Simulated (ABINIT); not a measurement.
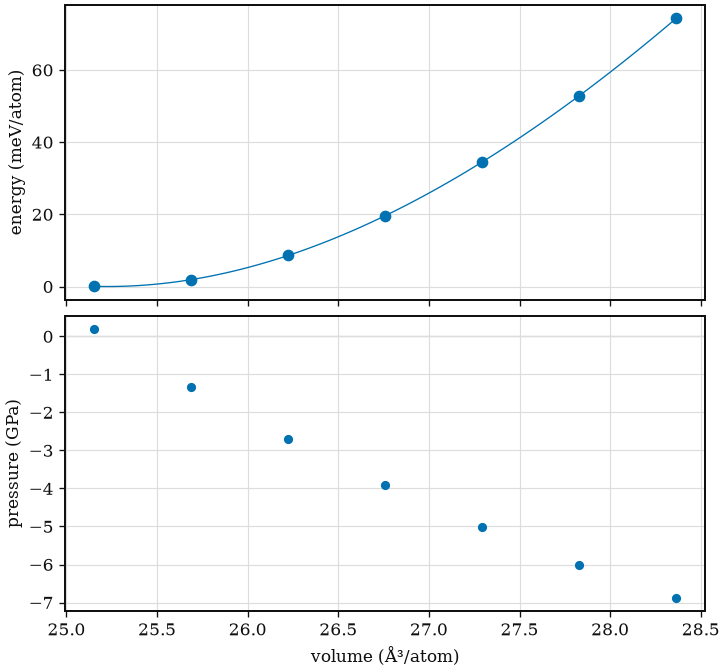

Plotted: energy and pressure against volume for TiTe₂, space group P-3m1 (No. 164).

Structure:
```xyz
3
Lattice="3.7770 0.0000 0.0000 -1.8885 3.2710 0.0000 0.0000 0.0000 6.4980" Properties=species:S:1:pos:R:3 pbc="T T T"
Te    0.0000    2.1807    4.7903
Te    1.8885    1.0903    1.7077
Ti    0.0000    0.0000    0.0000
```

How it was computed, with ABINIT 10.8.3: plane-wave DFT, no spin polarisation; energies at scaled volumes of the given cell, shape and fractions fixed, counted from the fit's minimum, third-order Birch-Murnaghan fit. Level: LDA.

k mesh 8×8×4; occupations Fermi–Dirac; smearing width 0.05 eV; potentials JTH PAW LDA v2.0; wave cutoff 408.2 eV; program settings ecut fine grid 816.342 eV.

Q: Give the fitted equation-of-state parameters.

A: A third-order Birch–Murnaghan fit gives V0 = 25.23 Å³/atom, B0 = 75 GPa and B′ = 4.3.

Q: Read off the course of the pressure.

A: It falls from 0.19 GPa at volume 25.15 Å³/atom to −6.87 GPa at 28.37 Å³/atom, and changes sign near 25.22 Å³/atom.

Note: the fit and the printed pressures don't fully agree, or the minimum lies near the end of the range; pressures at fixed basis lie under the slope of the energies; shape and atomic fractions are frozen while scaling, which makes layered, chain and framework solids too stiff.

The computed values:

```csv
volume (Å³/atom),energy (meV/atom),pressure (GPa)
25.15,0.05,0.19
25.69,1.93,-1.34
26.22,8.63,-2.70
26.76,19.66,-3.92
27.30,34.57,-5.02
27.83,52.92,-6.00
28.37,74.37,-6.87
```

Timing: the LDA equation of state behind this (3 atoms in its input) needed 3.6 min on one thread of Intel Xeon at 2.7 GHz. Launch command: `abinit run.abi > log 2>&1`. The host was shared with other jobs.
